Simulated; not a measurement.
# AgI: density of states, LDA, r²SCAN and RPBE

AgI, cubic, space group F4̄3m (No. 216), a = 6.473 Å. The same cell was run with LDA, r²SCAN and RPBE. Each set counts from its own valence-band top. Curves are smoothed (Gaussian, σ = 0.1 eV).

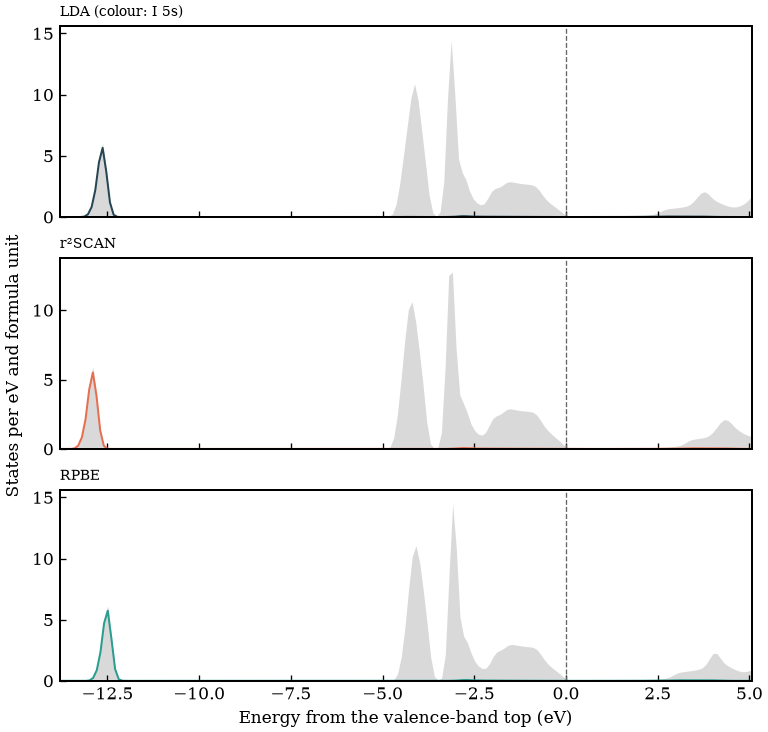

Means are taken over the group of filled bands that holds most of a shell.

```
 level  gap (eV)  mean energy of filled I 5s (eV)
   LDA      1.05                           −12.66
r²SCAN      1.82                           −12.92
  RPBE      1.53                           −12.53
```

r²SCAN gives the widest gap, 1.82 eV, and LDA the narrowest, 1.05 eV. Counted from the valence-band top, the filled I 5s states lie at −12.53 eV on average with RPBE and at −12.92 eV with r²SCAN.

Spin–orbit coupling is left out; with I it would split and shift some states.

Values given without a source come from calculations.

Measured cost of the runs behind these results (SCF, bands and DOS, AgI, 2 atoms, k-mesh 8×8×8, dense mesh 14×14×14), all on 2 threads of Arm Neoverse V2, shared host:

| level | cutoff | wall time |
| --- | --- | --- |
| LDA | 420 eV | 12 s |
| r2SCAN | 500 eV | 24 s |
| RPBE | 420 eV | 12 s |
